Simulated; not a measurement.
# KPO₃ seen along its three axes

KPO₃ (space group Pnma, No. 62), with a = 4.444 Å, b = 5.832 Å and c = 12.540 Å. This is the relaxed structure, by PBEsol.

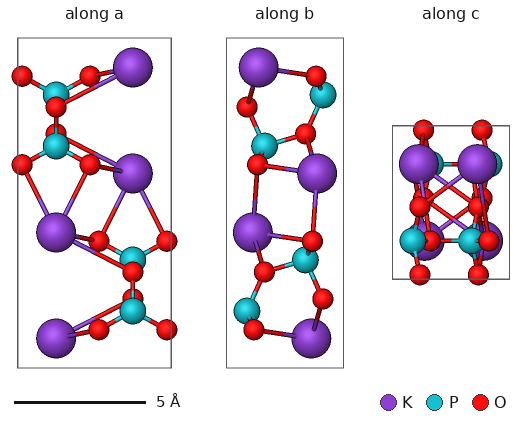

All three outlines are rectangles: b and c (5.83 by 12.54 Å) down a, a and c (4.44 by 12.54 Å) down b and a and b (4.44 by 5.83 Å) down c.

The run says nothing on whether this crystal structure is the stable one.

Measured cost: 74 s on 4 threads of Arm Neoverse V2, shared host (cell relaxation, PBEsol, KPO3, 20 atoms, k-mesh 6×5×3, cutoff 420 eV).
